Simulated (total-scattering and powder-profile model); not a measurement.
# CdF₂: G(r) from the crystal structure

CdF₂ (space group Fm3̄m, No. 225), with a = 5.388 Å. G(r) = 4πr(ρ(r) − ρ₀) was simulated for X-rays from the atoms' positions and thermal motion, cut at Q = 20 Å⁻¹ as a measurement would be.

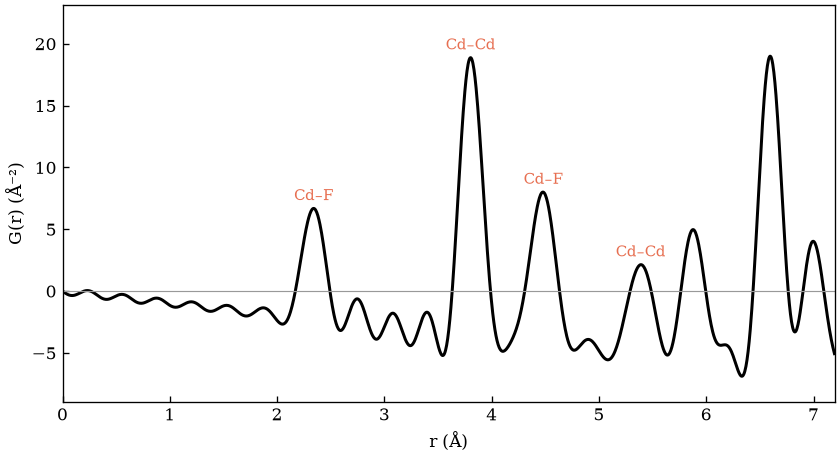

The first peak, at 2.34 Å, comes from Cd–F pairs: in the structure Cd has eight F neighbours at 2.33 Å. Next come F–F pairs at 2.69 Å. Below the first distance there are no pairs, so G(r) falls along −4πρ₀r, here with ρ₀ = 0.077 atoms/Å³; the ripples on that line and between the peaks come from the cut at Q = 20 Å⁻¹. With X-rays a pair counts by the product of its electrons: Cd–Cd weighs 28 times as much as F–F.
